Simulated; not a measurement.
# F_i (4-fold void) in YF3 (Pnma), charge −1

How does the lattice of YF3 (Pnma) respond to F_i (4-fold void) at charge −1, and which states lie at the filling edge? The model is a cell of 64 host atoms with 1 F put in.

Program: an electronic-structure code. Level of theory: plane-wave PAW DFT, PBEsol; relaxation and single points of a defect supercell at fixed charge in a uniform background. Results are calculated unless marked as measured.

## Step 1: Set-up

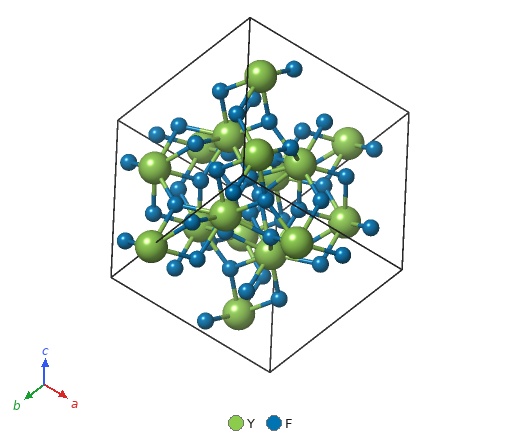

The cell as given, from a free direction (yttrium green, fluorine blue).

The cell holds 65 atoms: 16 Y and 49 F. Its edges and angles: a = 9.320 Å, b = 9.320 Å, c = 8.738 Å, α = 90.0°, β = 90.0°, γ = 85.6°. It derives from YF3 (space group Pnma). Nearest the centre at fractional (0.287, 0.217, 0.002): F65 at 0.00 Å, F9 at 1.80 Å, F43 at 1.81 Å, F53 at 1.81 Å, F19 at 1.82 Å, F63 at 2.27 Å, Y7 at 2.59 Å, Y37 at 2.59 Å. The cell carries charge −1.

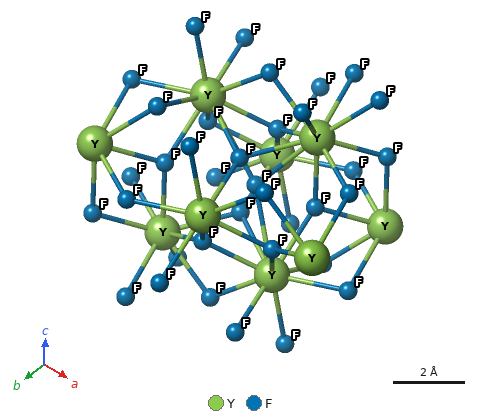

The atoms within 5 Å of the centre.

Coordinates:

```xyz
65
Lattice="6.3310 6.8394 0.0000 -6.3310 6.8394 0.0000 0.0000 0.0000 8.7381" Properties=species:S:1:pos:R:3 pbc="T T T"
Y    -2.3368    5.1295    4.1010
Y     3.9943    5.1295    4.1010
Y    -0.8287    1.7098    1.9165
Y    -0.8287    8.5492    1.9165
Y     0.8287    5.1295    2.4525
Y     0.8287   11.9689    2.4525
Y    -3.9943    8.5492    0.2680
Y     2.3368    8.5492    0.2680
F     1.0450    2.9878    1.6515
F     1.0450    9.8272    1.6515
F     2.1205    3.8515    3.8360
F     2.1205   10.6909    3.8360
F    -2.1205    7.2712    0.5330
F     4.2105    7.2712    0.5330
F    -1.0450    6.4075    2.7175
F     5.2860    6.4075    2.7175
F    -3.0192    8.5492    2.5753
F     3.3118    8.5492    2.5753
F    -0.1463    5.1295    0.3908
F    -0.1463   11.9689    0.3908
F     0.1463    1.7098    3.9782
F     0.1463    8.5492    3.9782
F    -3.3118    5.1295    1.7937
F     3.0192    5.1295    1.7937
F    -5.2860    7.2712    1.6515
F     1.0450    7.2712    1.6515
F    -4.2105    6.4075    3.8360
F     2.1205    6.4075    3.8360
F    -2.1205    2.9878    0.5330
F    -2.1205    9.8272    0.5330
F    -1.0450    3.8515    2.7175
F    -1.0450   10.6909    2.7175
Y    -2.3368    5.1295    8.4700
Y     3.9943    5.1295    8.4700
Y    -0.8287    1.7098    6.2855
Y    -0.8287    8.5492    6.2855
Y     0.8287    5.1295    6.8216
Y     0.8287   11.9689    6.8216
Y    -3.9943    8.5492    4.6370
Y     2.3368    8.5492    4.6370
F     1.0450    2.9878    6.0206
F     1.0450    9.8272    6.0206
F     2.1205    3.8515    8.2051
F     2.1205   10.6909    8.2051
F    -2.1205    7.2712    4.9020
F     4.2105    7.2712    4.9020
F    -1.0450    6.4075    7.0865
F     5.2860    6.4075    7.0865
F    -3.0192    8.5492    6.9444
F     3.3118    8.5492    6.9444
F    -0.1463    5.1295    4.7598
F    -0.1463   11.9689    4.7598
F     0.1463    1.7098    8.3472
F     0.1463    8.5492    8.3472
F    -3.3118    5.1295    6.1627
F     3.0192    5.1295    6.1627
F    -5.2860    7.2712    6.0206
F     1.0450    7.2712    6.0206
F    -4.2105    6.4075    8.2051
F     2.1205    6.4075    8.2051
F    -2.1205    2.9878    4.9020
F    -2.1205    9.8272    4.9020
F    -1.0450    3.8515    7.0865
F    -1.0450   10.6909    7.0865
F     0.4424    3.4526    0.0151
```

Screening for the image-charge correction: ε∞ = (2.82, 2.74, 2.68), ε0 = (10.04, 9.91, 15.72), from a response run on this crystal (DFPT, PBEsol) at that run's own cell.

The cell's shortest repeat is 8.7 Å.

## Step 2: Geometry, PBEsol

Each atom starts 0.05 Å or so off its site in a random direction. Forces are taken at one point at (¼, ¼, ¼). The cell holds 1 electron more than the neutral one, with a uniform background that keeps it neutral on the whole.

Contents of qm1.relax/input.yaml:

```yaml
crystal:
  lattice:
    - [6.33103595, 6.83936158, 0.0]
    - [-6.33103595, 6.83936158, 0.0]
    - [0.0, 0.0, 4.36903083]
  atoms:
    - { symbol: "Y", position: [0.19045052, 0.55954948, 0.93865484] }
    - { symbol: "Y", position: [0.69045052, 0.05954948, 0.93865484] }
    - { symbol: "Y", position: [0.05954948, 0.19045052, 0.43865484] }
    - { symbol: "Y", position: [0.55954948, 0.69045052, 0.43865484] }
    - { symbol: "Y", position: [0.44045052, 0.30954948, 0.56134516] }
    - { symbol: "Y", position: [0.94045052, 0.80954948, 0.56134516] }
    - { symbol: "Y", position: [0.30954948, 0.94045052, 0.06134516] }
    - { symbol: "Y", position: [0.80954948, 0.44045052, 0.06134516] }
    - { symbol: F, position: [0.30095837, 0.13589913, 0.3780092] }
    - { symbol: F, position: [0.80095837, 0.63589913, 0.3780092] }
    - { symbol: F, position: [0.44904163, 0.11410087, 0.8780092] }
    - { symbol: F, position: [0.94904163, 0.61410087, 0.8780092] }
    - { symbol: F, position: [0.36410087, 0.69904163, 0.1219908] }
    - { symbol: F, position: [0.86410087, 0.19904163, 0.1219908] }
    - { symbol: F, position: [0.38589913, 0.55095837, 0.6219908] }
    - { symbol: F, position: [0.88589913, 0.05095837, 0.6219908] }
    - { symbol: F, position: [0.38655222, 0.86344778, 0.58945129] }
    - { symbol: F, position: [0.88655222, 0.36344778, 0.58945129] }
    - { symbol: F, position: [0.36344778, 0.38655222, 0.08945129] }
    - { symbol: F, position: [0.86344778, 0.88655222, 0.08945129] }
    - { symbol: F, position: [0.13655222, 0.11344778, 0.91054871] }
    - { symbol: F, position: [0.63655222, 0.61344778, 0.91054871] }
    - { symbol: F, position: [0.11344778, 0.63655222, 0.41054871] }
    - { symbol: F, position: [0.61344778, 0.13655222, 0.41054871] }
    - { symbol: F, position: [0.11410087, 0.94904163, 0.3780092] }
    - { symbol: F, position: [0.61410087, 0.44904163, 0.3780092] }
    - { symbol: F, position: [0.13589913, 0.80095837, 0.8780092] }
    - { symbol: F, position: [0.63589913, 0.30095837, 0.8780092] }
    - { symbol: F, position: [0.05095837, 0.38589913, 0.1219908] }
    - { symbol: F, position: [0.55095837, 0.88589913, 0.1219908] }
    - { symbol: F, position: [0.19904163, 0.36410087, 0.6219908] }
    - { symbol: F, position: [0.69904163, 0.86410087, 0.6219908] }
  supercell: [1, 1, 2]
  defects:
    - { interstitial: { symbol: F, position: [0.287349, 0.217469, 0.00173] } }
total_charge: -1
basis:
  ecutwfc: 420
  xc_grid: 2
hamiltonian:
  xc: pbesol
kpoints:
  mp_grid: { grid: [1, 1, 1], shift: [0.25, 0.25, 0.25] }
scf:
  occupations: { method: fixed }
  max_iter: 60
output:
  forces: true
  charged_corrections: { epsilon: [2.82, 2.74, 2.68], static_epsilon: [10.04, 9.91, 15.72] }
relax:
  f_tol: 0.02
  max_steps: 80
  random_displacement: { amplitude: 0.05, seed: 9635 }
checkpoint:
  write: "../qm1.relax.run"
  compress: false
  write_wavefunctions: true
  write_every: 100000
```

Launch:

```console
dft run input.yaml --threads 4 --pin off --max-ram 7536MiB --backend cpu --events-out ev --progress --plain --runs-dir out
```

Numbers of over 12 decimals in the logs are rounded to 6 here.

What it wrote:

```text
[... repeated set-up lines and file paths are left out, and long positions are rounded to six places ...]
Engine: dft, x86_64-unknown-linux-gnu
Pseudopotentials: kind: paw
Pseudopotential: Y, paw, valence charge 11, recommended cutoff 420 eV (normal), Y.paw
Pseudopotential: F, paw, valence charge 7, recommended cutoff 420 eV (normal), F.paw
Functional definition: PBEsol
  exchange = pbesol_x
  correlation = pbesol_c
Crystal: 65 atoms, lattice volume = 756.720 Å³
Basis set: ecut = 420 eV, 14795 PW (Γ), exchange–correlation on 128×128×120 points (8 copies of the dense FFT grid, shifted against one another)
Bands: 325, of which v1, the nominal top of the filled ones, is band 260 counted from 1 (259 counted from 0)
Symmetry: 1 space group operations
k-points: 1
Non-local potential: Y, projectors of the file, l = 0: 3, l = 1: 2, l = 2: 2, l = 3: 1
Non-local potential: F, projectors of the file, l = 0: 2, l = 1: 2, l = 2: 1
PAW form: soft (Blöchl's): semilocal exchange-correlation on the pseudo side does not see the compensation charge
PAW frozen core: Y, regenerated for the run's functional, and the local potential with it (the file was generated under x = pbe(κ = 0.804, μ = 0.219515), c = pbe(β = 0.066725))
PAW frozen core: F, regenerated for the run's functional, and the local potential with it (the file was generated under x = pbe(κ = 0.804, μ = 0.219515), c = pbe(β = 0.066725))
PAW one-centre angular grid: Y, 590 points (default); XC on 64 Gauss nodes
PAW one-centre angular grid: F, 110 points (default); XC on 64 Gauss nodes
Initial density: superposition of atomic densities (neutral atoms scaled as one to the charged cell's electrons: chi_scale 0, normalization atom), corrected by the library's trained network
Initial wavefunctions: pseudopotential atomic-orbital guess
Functional: x = pbesol(κ = 0.804, μ = 0.123457), c = pbesol(β = 0.046)
SCF iter   1: F=—  HF=-100057.104684 eV  |F-HF|=—  |Δ(HF+E_count)|=         —  Δρ=2.63e-2  dr2=3.93e0  ethr=1.77e-3  ⟨swp⟩=4.0  Hψ=902  notcnv=0  defer=61
preconditioner: auto → Resta (q_TF=auto, 2.563 Å⁻¹)  ε∞=3.9  [insulator: Δε(μ)=3.640 eV  Ē_g=17.442 eV  n_scr=218 (ndim 8)  ℏωp=29.8 eV  f_vac=0.033  ε∞_Penn≈3.9]
SCF iter   2: F=—  HF=-100056.025937 eV  |F-HF|=—  |Δ(HF+E_count)|=    1.08e0  Δρ=7.69e-3  dr2=2.56e-1  ethr=7.56e-4  ⟨swp⟩=2.0  Hψ=503  notcnv=0  defer=57
SCF iter   3: F=—  HF=-100055.970631 eV  |F-HF|=—  |Δ(HF+E_count)|=   5.53e-2  Δρ=3.18e-3  dr2=9.79e-2  ethr=4.92e-5  ⟨swp⟩=2.0  Hψ=497  notcnv=0  defer=63
SCF iter   4: F=—  HF=-100055.954631 eV  |F-HF|=—  |Δ(HF+E_count)|=   1.60e-2  Δρ=3.30e-3  dr2=4.71e-2  ethr=1.88e-5  ⟨swp⟩=3.0  Hψ=426  notcnv=0  defer=63
SCF iter   5: F=—  HF=-100055.941940 eV  |F-HF|=—  |Δ(HF+E_count)|=   1.27e-2  Δρ=6.93e-4  dr2=3.16e-3  ethr=9.06e-6  ⟨swp⟩=3.0  Hψ=498  notcnv=0  defer=63
SCF iter   6: F=—  HF=-100055.942738 eV  |F-HF|=—  |Δ(HF+E_count)|=   7.98e-4  Δρ=1.11e-4  dr2=9.90e-5  ethr=6.07e-7  ⟨swp⟩=3.0  Hψ=466  notcnv=0  defer=63
SCF iter   7: F=—  HF=-100055.942744 eV  |F-HF|=—  |Δ(HF+E_count)|=   5.66e-6  Δρ=6.73e-5  dr2=2.23e-5  ethr=1.90e-8  ⟨swp⟩=2.0  Hψ=492  notcnv=0  defer=63
SCF iter   8: F=-100055.942742 eV  HF=-100055.942742 eV  |F-HF|=1.65e-8  |Δ(HF+E_count)|=   2.15e-6  Δρ=1.54e-5  dr2=1.76e-6  ethr=1.92e-9  ⟨swp⟩=4.0  Hψ=874  notcnv=0
SCF 1 converged in 8 iterations: F = -100055.942742 eV  dr2 = 1.76e-6
  greatest PAW one-centre occupation: 0.993 electrons in one spin orbital (limit 2), on the Y atom at site 38 (counted from 0), in its partial waves of l = 0
relax step   1: F+E_penalty+E_count = -100055.94274170 eV  Δ(F+E_penalty+E_count) = +0.000e0 eV  max|allowed force component| = 8.041e0 eV/Å  Δτ_max = 0.0000 Å  (8 SCF iters, dr2 threshold 1.00e-5 eV, accepted)
[... the SCF cycles and remarks between the steps are left out from here to the last step ...]
relax step   2: F+E_penalty+E_count = -100060.65262420 eV  Δ(F+E_penalty+E_count) = -4.710e0 eV  max|allowed force component| = 3.025e0 eV/Å  Δτ_max = 0.1941 Å  (6 SCF iters, dr2 threshold 1.00e-4 eV, accepted)
relax step   3: F+E_penalty+E_count = -100062.42677691 eV  Δ(F+E_penalty+E_count) = -1.774e0 eV  max|allowed force component| = 6.158e-1 eV/Å  Δτ_max = 0.1954 Å  (6 SCF iters, dr2 threshold 1.00e-4 eV, accepted)
relax step   4: F+E_penalty+E_count = -100062.80249987 eV  Δ(F+E_penalty+E_count) = -3.757e-1 eV  max|allowed force component| = 2.080e-1 eV/Å  Δτ_max = 0.2000 Å  (6 SCF iters, dr2 threshold 2.37e-5 eV, accepted)
relax step   5: F+E_penalty+E_count = -100062.91906278 eV  Δ(F+E_penalty+E_count) = -1.166e-1 eV  max|allowed force component| = 7.821e-2 eV/Å  Δτ_max = 0.2000 Å  (7 SCF iters, dr2 threshold 2.71e-6 eV, accepted)
relax step   6: F+E_penalty+E_count = -100062.94184372 eV  Δ(F+E_penalty+E_count) = -2.278e-2 eV  max|allowed force component| = 8.022e-2 eV/Å  Δτ_max = 0.2000 Å  (7 SCF iters, dr2 threshold 6.98e-7 eV, accepted)
relax step   7: F+E_penalty+E_count = -100062.95433258 eV  Δ(F+E_penalty+E_count) = -1.249e-2 eV  max|allowed force component| = 1.987e-1 eV/Å  Δτ_max = 0.1942 Å  (7 SCF iters, dr2 threshold 9.09e-7 eV, accepted)
relax step   8: F+E_penalty+E_count = -100062.96515438 eV  Δ(F+E_penalty+E_count) = -1.082e-2 eV  max|allowed force component| = 2.735e-1 eV/Å  Δτ_max = 0.1448 Å  (5 SCF iters, dr2 threshold 3.95e-5 eV, accepted)
relax step   9: F+E_penalty+E_count = -100063.02652911 eV  Δ(F+E_penalty+E_count) = -6.137e-2 eV  max|allowed force component| = 1.733e-1 eV/Å  Δτ_max = 0.2000 Å  (5 SCF iters, dr2 threshold 7.48e-5 eV, accepted)
relax step  10: F+E_penalty+E_count = -100063.08721043 eV  Δ(F+E_penalty+E_count) = -6.068e-2 eV  max|allowed force component| = 1.199e-1 eV/Å  Δτ_max = 0.1978 Å  (6 SCF iters, dr2 threshold 1.21e-5 eV, accepted)
relax step  11: F+E_penalty+E_count = -100063.12364611 eV  Δ(F+E_penalty+E_count) = -3.644e-2 eV  max|allowed force component| = 2.540e-1 eV/Å  Δτ_max = 0.1951 Å  (6 SCF iters, dr2 threshold 5.77e-6 eV, accepted)
relax step  12: F+E_penalty+E_count = -100063.17384750 eV  Δ(F+E_penalty+E_count) = -5.020e-2 eV  max|allowed force component| = 7.477e-2 eV/Å  Δτ_max = 0.2000 Å  (6 SCF iters, dr2 threshold 3.09e-5 eV, accepted)
relax step  13: F+E_penalty+E_count = -100063.20220917 eV  Δ(F+E_penalty+E_count) = -2.836e-2 eV  max|allowed force component| = 1.515e-1 eV/Å  Δτ_max = 0.2000 Å  (7 SCF iters, dr2 threshold 4.84e-7 eV, accepted)
relax step  14: F+E_penalty+E_count = -100063.24842450 eV  Δ(F+E_penalty+E_count) = -4.622e-2 eV  max|allowed force component| = 1.706e-1 eV/Å  Δτ_max = 0.1950 Å  (7 SCF iters, dr2 threshold 1.99e-6 eV, accepted)
relax step  15: F+E_penalty+E_count = -100063.28257566 eV  Δ(F+E_penalty+E_count) = -3.415e-2 eV  max|allowed force component| = 3.405e-1 eV/Å  Δτ_max = 0.1922 Å  (5 SCF iters, dr2 threshold 2.91e-5 eV, accepted)
relax step  16: F+E_penalty+E_count = -100063.34011113 eV  Δ(F+E_penalty+E_count) = -5.754e-2 eV  max|allowed force component| = 5.773e-2 eV/Å  Δτ_max = 0.2000 Å  (5 SCF iters, dr2 threshold 1.00e-4 eV, accepted)
relax step  17: F+E_penalty+E_count = -100063.34011609 eV  Δ(F+E_penalty+E_count) = -4.957e-6 eV  max|allowed force component| = 5.778e-2 eV/Å  Δτ_max = 0.0000 Å  (4 SCF iters, accepted)
relax step  18: F+E_penalty+E_count = -100063.36290265 eV  Δ(F+E_penalty+E_count) = -2.279e-2 eV  max|allowed force component| = 2.247e-2 eV/Å  Δτ_max = 0.2000 Å  (8 SCF iters, accepted)
relax step  19: F+E_penalty+E_count = -100063.36307623 eV  Δ(F+E_penalty+E_count) = -1.736e-4 eV  max|allowed force component| = 6.361e-2 eV/Å  Δτ_max = 0.0470 Å  (7 SCF iters, accepted)
relax step  20: F+E_penalty+E_count = -100063.36396706 eV  Δ(F+E_penalty+E_count) = -8.908e-4 eV  max|allowed force component| = 4.916e-3 eV/Å  Δτ_max = 0.0111 Å  (5 SCF iters, dr2 threshold 6.12e-7 eV, accepted)
iter 1 solved again at ethr=2.72e-11 eV; its pass at ethr=3.10e-3 eV (dr2=1.41e-7 eV) is discarded
SCF iter   1: F=—  HF=-100063.364047 eV  |F-HF|=—  |Δ(HF+E_count)|=         —  Δρ=5.50e-6  dr2=1.42e-7  ethr=2.72e-11  ⟨swp⟩=2.0  Hψ=1013  notcnv=0  defer=57
SCF iter   2: F=-100063.363967 eV  HF=-100063.363967 eV  |F-HF|=1.87e-8  |Δ(HF+E_count)|=   7.99e-5  Δρ=2.99e-6  dr2=5.73e-8  ethr=1.92e-11  ⟨swp⟩=2.0  Hψ=1247  notcnv=0
SCF 21 converged in 2 iterations: F = -100063.363967 eV  dr2 = 5.73e-8
relax step  21: F+E_penalty+E_count = -100063.36396707 eV  Δ(F+E_penalty+E_count) = -1.497e-8 eV  max|allowed force component| = 4.896e-3 eV/Å  Δτ_max = 0.0000 Å  (2 SCF iters, accepted)
NSCF: frozen V_eff on 1 k-points
the band table was solved once a step of the walk had ended and its energy, with any forces and stress, was formed, with the checks that follow a solve (1348 applications of the Hamiltonian). They found nothing against the state; [...]
SCF converged after 2 iterations
Free energy (F): -100063.363967 eV
Harris-Foulkes:  -100063.363967 eV  (|F-HF|=1.87e-8)
Internal energy: -100063.363967 eV  (E = F + TS)
E sigma→0 (E₀):  -100063.363967 eV
Fermi energy:    6.435228 eV
--- Per-component energies (eV) ---
  E_band       = -2496.281814
  E_kinetic    = 15039.098533
  E_local      = -32974.335420  (includes V_loc(G=0)·N_el)
  E_nonlocal   = 4434.680412
  E_hartree    = 11654.980822
  E_xc         = -6644.596334
  E_vxc        = -8199.223169  (∫ρ·V_xc dr)
  E_paw        = -53871.018854  (= ΣΔE_a)
  E_vpaw       = -4106.564267  (= ΣTr[D̂ρ^β])
  E_aug_tail   = 0.100388  (compensation charges beyond the density's cutoff)
  E_ewald      = -37706.733568
  E_core_change = 4.460054  (= ΣΔE_core)
  E_smearing   = -0.000000  (= −TS)
  E_closure    = 0.000000  (closes the sum)
  E_deformation_potential = -17.062804  (in the stress; not in F)
  Σ components = -100063.363967   (vs F -100063.363967, Δ=0.00e0)
--- Forces (eV/Å), atoms counted from 1 ---
  atom   1  Y     -0.00339719     0.00213127    -0.00105018
  atom   2  Y      0.00280629    -0.00228039    -0.00175335
  [... 4 atoms left out ...]
  atom   7  Y      0.00283027    -0.00123477    -0.00093289
  [... 1 atom left out ...]
  atom   9  F     -0.00115144     0.00101810    -0.00007988
  [... 9 atoms left out ...]
  atom  19  F      0.00056901    -0.00045495     0.00336548
  [... 9 atoms left out ...]
  atom  29  F      0.00061670    -0.00091618     0.00035401
  [... 7 atoms left out ...]
  atom  37  Y      0.00281796     0.00093201     0.00467832
  [... 3 atoms left out ...]
  atom  41  F      0.00014328    -0.00012551     0.00078902
  [... 1 atom left out ...]
  atom  43  F     -0.00078962     0.00076001    -0.00107802
  [... 9 atoms left out ...]
  atom  53  F     -0.00048252     0.00100357    -0.00092247
  [... 9 atoms left out ...]
  atom  63  F      0.00135268    -0.00084602    -0.00024950
  [... 1 atom left out ...]
  atom  65  F     -0.00099085     0.00027417     0.00056024
  max |Σ_I F_I| component: 7.13e-5 eV/Å
--- Charged-cell corrections in eV (Makov–Payne, q = -1.000 e, ε = [10.040, 9.910, 15.720]) ---
  F (periodic)     = -100063.363967  (uncorrected; the corrections below are reported, never added to it)
  E_corr1          = +0.187644  (monopole, q²α_M/2ε̄L, of the cell on which ε is isotropic)
  F Makov-Payne    = -100063.176323  (F + E_corr1; no measured alignment; for a localised charge, not one spread in a band: unchecked)
  no potential alignment in this run, which stands beside a crystal: run the host's input off dft write-host-input, and read the two finished runs by dft place-levels (neither reads a slab, a wire or a sheet, whose cell leaves a vacuum)
--- Band table (eV) ---
  k-point 0: bands = ["-32.9385", "-32.9313", "-32.9007", "-32.8904", [... 317 left out ...] "15.7425", "15.7699", "15.7890", "15.8411"]
--- Relaxed structure (21 steps of the walk, 21 accepted, 0 SCFs on fresh bases) ---
  F+E_penalty+E_count = -100063.36396707 eV   max|allowed force component| = 4.896e-3 eV/Å
  atoms:
    - { symbol: Y, position: [0.189774, 0.556105, 0.468365] }
    - { symbol: Y, position: [0.687261, 0.058649, 0.466561] }
    [... 4 atoms left out ...]
    - { symbol: Y, position: [0.304465, 0.937147, 0.026035] }
    [... 1 atom left out ...]
    - { symbol: F, position: [0.296854, 0.131111, 0.181568] }
    [... 9 atoms left out ...]
    - { symbol: F, position: [0.319888, 0.426156, 0.084856] }
    [... 9 atoms left out ...]
    - { symbol: F, position: [0.043269, 0.388958, 0.062442] }
    [... 7 atoms left out ...]
    - { symbol: Y, position: [0.443516, 0.302366, 0.780377] }
    [... 3 atoms left out ...]
    - { symbol: F, position: [0.291458, 0.138922, 0.678318] }
    [... 1 atom left out ...]
    - { symbol: F, position: [0.446398, 0.066438, 0.888618] }
    [... 9 atoms left out ...]
    - { symbol: F, position: [0.130465, 0.113108, 0.953893] }
    [... 9 atoms left out ...]
    - { symbol: F, position: [0.202943, 0.357914, 0.820178] }
    [... 1 atom left out ...]
    - { symbol: F, position: [0.495980, 0.249569, 0.037347] }
```

Wall time 2.7 min (4 threads of AMD EPYC 7R13 (Zen 3), shared host); peak memory 1.7 GiB.

(Continued in part 2 of 2.)

[Logs are printed without paths, hosts, clocks, repeated set-up lines and the standing remarks that a program may print on its own settings, such as how far it seeks lower states.]

[Hosts, paths, dates, database ids (printed as entryN), source tags and the programs' standing remarks are cut or masked in the printed files.]

[A defect's name tells the site on which it was built; relaxed atoms can leave that site.]

[For some hosts the program warned that the k-mesh of the response run may be too coarse for force constants and the static dielectric constant; such warnings are not shown here.]
